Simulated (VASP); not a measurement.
# FeI2: cell size against the level of theory, part 2 of 7

How close do the usual functionals, with and without dispersion, come to the cell of FeI2? The start is a cell from a database of measured crystal structures.

VASP 6.6.1, plane waves and PAW; the level of theory is named at each step.

So far. Step 2 (Magnetic order: ferromagnetic): The run ends ferromagnetic with a largest moment of 3.61 μB, and the mesh shows a gap of 1.51 eV.

The database entry behind the starting cell has ideal inner coordinates that were not refined, so it need not match the best structure at ambient conditions.

## (3) Magnetic order: antiferromagnetic, q = (0, 0, 1/2)

This step: LDA, DFT+U (Fe d 4 eV), spin-polarised from an antiferromagnetic start; plane waves and PAW (Fe, I) (VASP 6.6.1).

System of this step: FeI2. It takes space group P-3m1 (No. 164, trigonal). Conventional cell: a = 4.040 Å, b = 4.040 Å, c = 6.750 Å, α = 90.00°, β = 90.00°, γ = 120.00°. Fe has 6 I at 2.88 Å nearest. I has 3 Fe at 2.88 Å nearest. Farther neighbours and most contacts between anions are not listed.

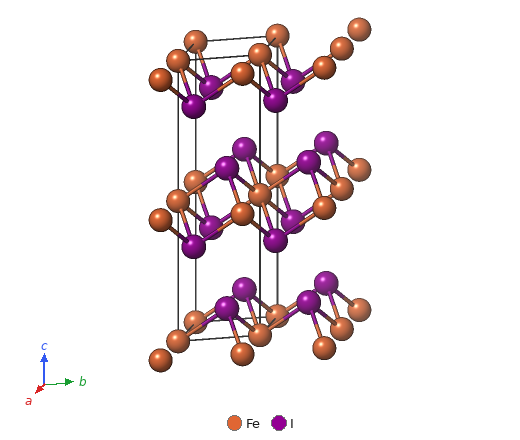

The cell of this step (iron orange, iodine purple). Bonds to atoms that aren't drawn are left out. 2×2×1 cells are drawn. Some periodic images of atoms are drawn too.

Next, a pattern with opposite moments, which needs a doubled cell; q is given in the reciprocal vectors of the primitive cell.

INCAR

```
SYSTEM = FeI2
PREC = Accurate
ENCUT = 400
EDIFF = 1E-06
NELM = 100
ISMEAR = -1
SIGMA = 0.05
LREAL = .FALSE.
ALGO = Normal
GGA = CA
NBANDS = 31
ISPIN = 2
MAGMOM = 3 -3 0 0 0 0
LDAU = .TRUE.
LDAUTYPE = 2
LDAUL = 2 -1
LDAUU = 4 0
LDAUJ = 0 0
LDAUPRINT = 1
LASPH = .TRUE.
LMAXMIX = 4
LORBIT = 11
LWAVE = .FALSE.
LCHARG = .FALSE.
KPAR = 8
ISIF = 2
```

POSCAR

```
FeI2
1.0
    4.0400000000      0.0000000000      0.0000000000
   -2.0200000000      3.4987426313      0.0000000000
    0.0000000000      0.0000000000     13.5000000000
Fe I
2 4
Direct
    0.0000000000      0.0000000000      0.0000000000
    0.0000000000      0.0000000000      0.5000000000
    0.3333333333      0.6666666667      0.1250000000
    0.3333333333      0.6666666667      0.6250000000
    0.6666666667      0.3333333333      0.3750000000
    0.6666666667      0.3333333333      0.8750000000
```

KPOINTS

```
Automatic mesh
0
Gamma
6 6 2
0 0 0
```

Potentials, in the order of the species: Fe and I (PBE family, release 64).

Launch:

```sh
mpirun -np 8 vasp_std
```

The log of the run:

```text
[banner, memory and clock lines left out]
running    8 mpi-ranks, on    1 nodes
 distrk:  each k-point on    1 cores,    8 groups
 distr:  one band on    1 cores,    1 groups

 POSCAR found type information on POSCAR FeI
 POSCAR found :  2 types and       6 ions
 [... a notice as in an earlier step ...]

 [... a notice as in an earlier step ...]

 LDA part: xc-table for (Slater(with rela. corr.)+CA(PZ))
 , standard interpolation
 POSCAR, INCAR and KPOINTS ok, starting setup
 FFT: planning ... GRIDC
 FFT: planning ... GRID_SOFT
 FFT: planning ... GRID
 WAVECAR not read
 entering main loop
       N       E                     dE             d eps       ncg     rms          rms(c)
DAV:   1     0.292657806237E+03    0.29266E+03   -0.14438E+04  1736   0.101E+03
DAV:   2     0.142346025156E+02   -0.27842E+03   -0.26562E+03  1757   0.247E+02
DAV:   3    -0.209759627547E+02   -0.35211E+02   -0.33844E+02  2330   0.983E+01
DAV:   4    -0.225197987803E+02   -0.15438E+01   -0.15384E+01  2252   0.233E+01
DAV:   5    -0.225635814286E+02   -0.43783E-01   -0.43766E-01  2257   0.422E+00    0.188E+01
DAV:   6    -0.211253652292E+02    0.14382E+01   -0.31386E+01  2220   0.929E+01    0.222E+01
DAV:   7    -0.213189353636E+02   -0.19357E+00   -0.55269E+00  2219   0.242E+01    0.849E+00
DAV:   8    -0.213560529487E+02   -0.37118E-01   -0.80761E-01  2508   0.699E+00    0.490E+00
DAV:   9    -0.222292948795E+02   -0.87324E+00   -0.73093E+00  2798   0.838E+00    0.387E+00
DAV:  10    -0.223685242724E+02   -0.13923E+00   -0.11324E-01  2237   0.212E+00    0.331E+00
DAV:  11    -0.226359112417E+02   -0.26739E+00   -0.17135E-01  2357   0.418E+00    0.164E+00
DAV:  12    -0.227433478206E+02   -0.10744E+00   -0.66543E-02  2444   0.192E+00    0.629E-01
DAV:  13    -0.227639516758E+02   -0.20604E-01   -0.25379E-02  2715   0.140E+00    0.210E-01
DAV:  14    -0.227641728100E+02   -0.22113E-03   -0.17845E-03  2083   0.508E-01    0.110E-01
DAV:  15    -0.227642111964E+02   -0.38386E-04   -0.37550E-04  2746   0.289E-01    0.691E-02
DAV:  16    -0.227643237697E+02   -0.11257E-03   -0.45151E-05  2504   0.101E-01    0.342E-02
DAV:  17    -0.227643762848E+02   -0.52515E-04   -0.40193E-05  2534   0.663E-02    0.103E-02
DAV:  18    -0.227643788404E+02   -0.25556E-05   -0.90257E-06  2405   0.282E-02    0.625E-03
DAV:  19    -0.227643794791E+02   -0.63866E-06   -0.15857E-06  1674   0.142E-02
   1 F= -.22764379E+02 E0= -.22764379E+02  d E =-.560877E-07  mag=     0.0000
```

Wall time 24 s (8 MPI ranks of AMD EPYC 9R14 (Zen 4), shared host); peak memory 2 GiB.

Parts of OUTCAR (step 3):

```text
  LATTYP: Found a hexagonal cell.
 ALAT       =     4.0400000000
 C/A-ratio  =     3.3415841584

The static configuration has the point symmetry D_3d.

 Found     14 irreducible k-points:

   k-points           NKPTS =     14   k-points in BZ     NKDIM =     14   number of bands    NBANDS=     31

   dimension x,y,z NGX =    28 NGY =   28 NGZ =   90
   dimension x,y,z NGXF=    56 NGYF=   56 NGZF=  180

   ENCUT  =  400.0 eV  29.40 Ry    5.42 a.u.   6.59  6.59 22.02*2*pi/ulx,y,z

   NELECT =      44.0000    total number of electrons

atom =   1  type =  1  l = 2

 onsite density matrix

spin component  1

  0.9625  0.0000  0.0000 -0.0109 -0.0000
  0.0000  0.9697 -0.0000  0.0000 -0.0109
  0.0000 -0.0000  0.9490 -0.0000  0.0000
 -0.0109  0.0000 -0.0000  0.9697 -0.0000
 -0.0000 -0.0109  0.0000 -0.0000  0.9625

spin component  2

  0.0713 -0.0000 -0.0000 -0.0591  0.0000
 -0.0000  0.0915 -0.0000 -0.0000 -0.0591
 -0.0000 -0.0000  0.9283  0.0000  0.0000
 -0.0591 -0.0000  0.0000  0.0915 -0.0000
  0.0000 -0.0591  0.0000 -0.0000  0.0713

 occupancies and eigenvectors

  o =  0.0214  v =  0.0000  0.0000  0.0000  0.0000  0.0000  0.7643  0.0002 -0.0000  0.6448  0.0002      0.0000  0.0000  0.0000  0.0000  0.0000  0.0000  0.0000  0.0000  0.0000  0.0000
  o =  0.0214  v =  0.0000  0.0000  0.0000  0.0000  0.0000 -0.0002  0.6448 -0.0000 -0.0002  0.7643      0.0000  0.0000  0.0000  0.0000  0.0000  0.0000  0.0000  0.0000  0.0000  0.0000
  o =  0.1413  v =  0.0000  0.0000  0.0000  0.0000  0.0000  0.6448 -0.0000 -0.0000 -0.7643  0.0000      0.0000  0.0000  0.0000  0.0000  0.0000  0.0000  0.0000  0.0000  0.0000  0.0000
  o =  0.1413  v =  0.0000  0.0000  0.0000  0.0000  0.0000 -0.0000 -0.7643 -0.0000  0.0000  0.6448      0.0000  0.0000  0.0000  0.0000  0.0000  0.0000  0.0000  0.0000  0.0000  0.0000
  o =  0.9283  v =  0.0000  0.0000  0.0000  0.0000  0.0000  0.0000  0.0000 -1.0000 -0.0000 -0.0000      0.0000  0.0000  0.0000  0.0000  0.0000  0.0000  0.0000  0.0000  0.0000  0.0000
  o =  0.9490  v =  0.0000 -0.0000  1.0000  0.0000 -0.0000  0.0000  0.0000  0.0000  0.0000  0.0000      0.0000  0.0000  0.0000  0.0000  0.0000  0.0000  0.0000  0.0000  0.0000  0.0000
  o =  0.9546  v = -0.8101  0.0000  0.0000 -0.5863  0.0000  0.0000  0.0000  0.0000  0.0000  0.0000      0.0000  0.0000  0.0000  0.0000  0.0000  0.0000  0.0000  0.0000  0.0000  0.0000
  o =  0.9546  v =  0.0000  0.5863  0.0000  0.0000  0.8101  0.0000  0.0000  0.0000  0.0000  0.0000      0.0000  0.0000  0.0000  0.0000  0.0000  0.0000  0.0000  0.0000  0.0000  0.0000
  o =  0.9776  v = -0.5863 -0.0000  0.0000  0.8101  0.0000  0.0000  0.0000  0.0000  0.0000  0.0000      0.0000  0.0000  0.0000  0.0000  0.0000  0.0000  0.0000  0.0000  0.0000  0.0000
  o =  0.9776  v = -0.0000  0.8101 -0.0000  0.0000 -0.5863  0.0000  0.0000  0.0000  0.0000  0.0000      0.0000  0.0000  0.0000  0.0000  0.0000  0.0000  0.0000  0.0000  0.0000  0.0000

atom =   2  type =  1  l = 2

 onsite density matrix

spin component  1

  0.0713 -0.0000 -0.0000 -0.0591  0.0000
 -0.0000  0.0915 -0.0000 -0.0000 -0.0591
 -0.0000 -0.0000  0.9283 -0.0000  0.0000
 -0.0591 -0.0000 -0.0000  0.0915 -0.0000
  0.0000 -0.0591  0.0000 -0.0000  0.0713

spin component  2

 occupancies and eigenvectors

  o =  0.0214  v = -0.7643  0.0002 -0.0000 -0.6448  0.0002  0.0000  0.0000  0.0000  0.0000  0.0000      0.0000  0.0000  0.0000  0.0000  0.0000  0.0000  0.0000  0.0000  0.0000  0.0000
  o =  0.0214  v =  0.0002  0.6448 -0.0000  0.0002  0.7643  0.0000  0.0000  0.0000  0.0000  0.0000      0.0000  0.0000  0.0000  0.0000  0.0000  0.0000  0.0000  0.0000  0.0000  0.0000
  o =  0.1413  v = -0.6448 -0.0000  0.0000  0.7643  0.0000  0.0000  0.0000  0.0000  0.0000  0.0000      0.0000  0.0000  0.0000  0.0000  0.0000  0.0000  0.0000  0.0000  0.0000  0.0000
  o =  0.1413  v = -0.0000  0.7643  0.0000  0.0000 -0.6448  0.0000  0.0000  0.0000  0.0000  0.0000      0.0000  0.0000  0.0000  0.0000  0.0000  0.0000  0.0000  0.0000  0.0000  0.0000
  o =  0.9283  v = -0.0000  0.0000 -1.0000  0.0000 -0.0000  0.0000  0.0000  0.0000  0.0000  0.0000      0.0000  0.0000  0.0000  0.0000  0.0000  0.0000  0.0000  0.0000  0.0000  0.0000
  o =  0.9490  v =  0.0000  0.0000  0.0000  0.0000  0.0000  0.0000  0.0000 -1.0000 -0.0000  0.0000      0.0000  0.0000  0.0000  0.0000  0.0000  0.0000  0.0000  0.0000  0.0000  0.0000
  o =  0.9546  v =  0.0000  0.0000  0.0000  0.0000  0.0000 -0.8101  0.0000  0.0000 -0.5863 -0.0000      0.0000  0.0000  0.0000  0.0000  0.0000  0.0000  0.0000  0.0000  0.0000  0.0000
  o =  0.9546  v =  0.0000  0.0000  0.0000  0.0000  0.0000  0.0000  0.5863  0.0000 -0.0000  0.8101      0.0000  0.0000  0.0000  0.0000  0.0000  0.0000  0.0000  0.0000  0.0000  0.0000
  o =  0.9776  v =  0.0000  0.0000  0.0000  0.0000  0.0000 -0.5863 -0.0000 -0.0000  0.8101  0.0000      0.0000  0.0000  0.0000  0.0000  0.0000  0.0000  0.0000  0.0000  0.0000  0.0000
  o =  0.9776  v =  0.0000  0.0000  0.0000  0.0000  0.0000  0.0000 -0.8101  0.0000 -0.0000  0.5863      0.0000  0.0000  0.0000  0.0000  0.0000  0.0000  0.0000  0.0000  0.0000  0.0000

 E-fermi :   3.8199

 spin component 1
 k-point     1 :       0.0000    0.0000    0.0000
  band No.  band energies     occupation
    ...
     18       2.7172      1.00000
     19       2.8216      1.00000
     20       2.8216      1.00000
     21       3.0096      1.00000
     22       3.0096      1.00000
     23       4.9397      0.00000
     24       4.9397      0.00000
     25       5.5705      0.00000
     26       5.5705      0.00000
     27       6.3998      0.00000
    ...

 k-point     2 :       0.1667   -0.0000    0.0000
  band No.  band energies     occupation
    ...
     18       2.2831      1.00000
     19       2.4435      1.00000
     20       2.4529      1.00000
     21       2.6624      1.00000
     22       2.9894      1.00000
     23       4.8586      0.00000
     24       4.9565      0.00000
     25       5.3837      0.00000
     26       5.6329      0.00000
     27       7.2879      0.00000
    ...

 k-point     3 :       0.3333    0.0000    0.0000
  band No.  band energies     occupation
    ...
     18       1.7487      1.00000
     19       1.9451      1.00000
     20       2.2751      1.00000
     21       2.3637      1.00000
     22       2.8229      1.00000
     23       4.7015      0.00000
     24       4.8541      0.00000
     25       5.5562      0.00000
     26       5.8667      0.00000
     27       6.4487      0.00000
    ...

 k-point     4 :       0.5000    0.0000    0.0000
  band No.  band energies     occupation
    ...
     18       1.6291      1.00000
     19       1.7060      1.00000
     20       2.1485      1.00000
     21       2.3036      1.00000
     22       2.7394      1.00000
     23       4.6224      0.00000
     24       4.8137      0.00000
     25       5.6233      0.00000
     26       5.9690      0.00000
     27       6.0948      0.00000
    ...

  Total       -3.5651802     -3.5651802     -4.7368603     -0.0000000      0.0000000     -0.0000000
  in kB      -29.9340129    -29.9340129    -39.7716883     -0.0000000      0.0000000     -0.0000000
  external PRESSURE =     -33.2132380 kB  Pullay stress =       0.0000000 kB

  energy-cutoff  :      400.00
  volume of cell :      190.82
      direct lattice vectors                 reciprocal lattice vectors
     4.040000000  0.000000000  0.000000000     0.247524752  0.142908482  0.000000000
    -2.020000000  3.498742631  0.000000000     0.000000000  0.285816965  0.000000000
     0.000000000  0.000000000 13.500000000     0.000000000  0.000000000  0.074074074

 POSITION                                       TOTAL-FORCE (eV/Angst)
 -----------------------------------------------------------------------------------
      0.00000      0.00000      0.00000         0.000000      0.000000     -0.000000
      0.00000      0.00000      6.75000         0.000000      0.000000     -0.000000
     -0.00000      2.33250      1.68750        -0.000000      0.000000     -0.635383
     -0.00000      2.33250      8.43750         0.000000      0.000000     -0.635383
      2.02000      1.16625      5.06250        -0.000000      0.000000      0.635383
      2.02000      1.16625     11.81250         0.000000      0.000000      0.635383
 -----------------------------------------------------------------------------------
    total drift:                               -0.000000     -0.000000      0.000000

  FREE ENERGIE OF THE ION-ELECTRON SYSTEM (eV)
  ---------------------------------------------------
  free  energy   TOTEN  =       -22.7643794791 eV

  energy  without entropy=      -22.7643794230  energy(sigma->0) =      -22.76437945

 total charge
# of ion       s       p       d       tot
------------------------------------------
    1        0.296   0.264   6.050   6.609
    2        0.296   0.264   6.050   6.609
    3        1.514   2.750   0.019   4.283
    4        1.514   2.750   0.019   4.283
    5        1.514   2.750   0.019   4.283
    6        1.514   2.750   0.019   4.283
--------------------------------------------------
tot          6.648  11.526  12.176  30.350

 magnetization (x)
# of ion       s       p       d       tot
------------------------------------------
    1        0.026   0.019   3.556   3.601
    2       -0.026  -0.019  -3.556  -3.601
    3        0.006   0.083   0.001   0.089
    4       -0.006  -0.083  -0.001  -0.089
    5       -0.006  -0.083  -0.001  -0.089
    6        0.006   0.083   0.001   0.089
--------------------------------------------------
tot         -0.000   0.000   0.000  -0.000

[... 1 part as in an earlier step ...]

[... 6 further parts left out ...]
```

This step gave:

```yaml
scf_cycles: 19
electrons: 44
bands: 31
irreducible_k_points: 14
free_energy_toten: -22.76 eV
fermi_energy: 3.820 eV
pressure: -3.321 GPa
least_direct_gap_at_k: 0.1667, 0, 0.5
gap_on_the_k_mesh: 1.589 eV
least_direct_gap_on_the_k_mesh: 1.869 eV
```

Spin moment in the PAW sphere by atom:

```tsv
atom	spin moment in the PAW sphere (μB)
Fe1	3.60
Fe2	-3.60
I3	0.09
I4	-0.09
I5	-0.09
I6	0.09
```

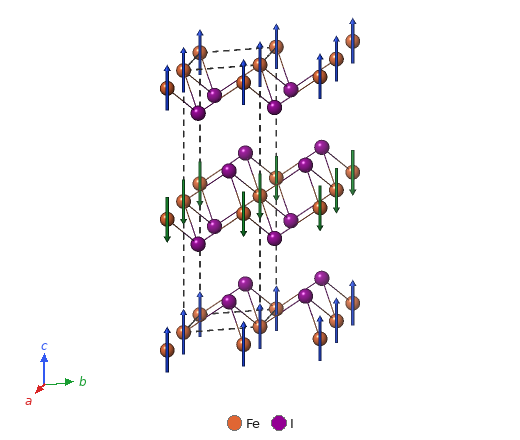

Spin moment in the PAW sphere as arrows, the longest 3.60 μB. Up and down stand for the sign. Arrows give size and sign along the axis of quantisation, drawn up and down the page. The two directions have two colours. Bonds to atoms that aren't drawn are left out. 2×2×1 cells are drawn. Some periodic images of atoms are drawn too.

Force by atom:

```tsv
atom	x (eV/Å)	y (eV/Å)	z (eV/Å)	size
Fe1	0.000	0.000	0.000	0.000
Fe2	0.000	0.000	0.000	0.000
I3	0.000	0.000	-0.635	0.635
I4	0.000	0.000	-0.635	0.635
I5	0.000	0.000	0.635	0.635
I6	0.000	0.000	0.635	0.635
```

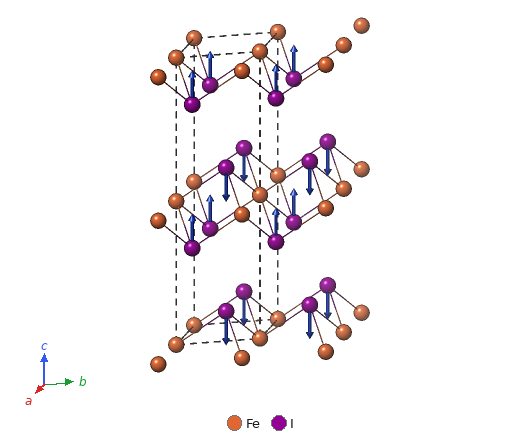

Force as arrows, the longest 0.635 eV/Å. Bonds to atoms that aren't drawn are left out. 2×2×1 cells are drawn. Some periodic images of atoms are drawn too.

The energy lies -1.4 meV an atom from the first pattern. The run ends antiferromagnetic with a largest moment of 3.60 μB, and the mesh shows a gap of 1.59 eV.

(Continued in part 3 of 7.)

[Lines on the potential files, build, host, timing and source positions are cut from VASP's logs without a mark.]

[Logs are printed without paths, hosts, clocks, repeated set-up lines and the standing remarks that a program may print on its own settings, such as how far it seeks lower states.]

[Hosts, paths, dates, database ids (printed as entryN), source tags and the programs' standing remarks are cut or masked in the printed files.]

[A measured line is paired with the nearest computed mode of its activity, which favours agreement.]

[In band tables of VASP the shares of atoms and orbitals are scaled to a sum of 1 inside the atoms' spheres.]
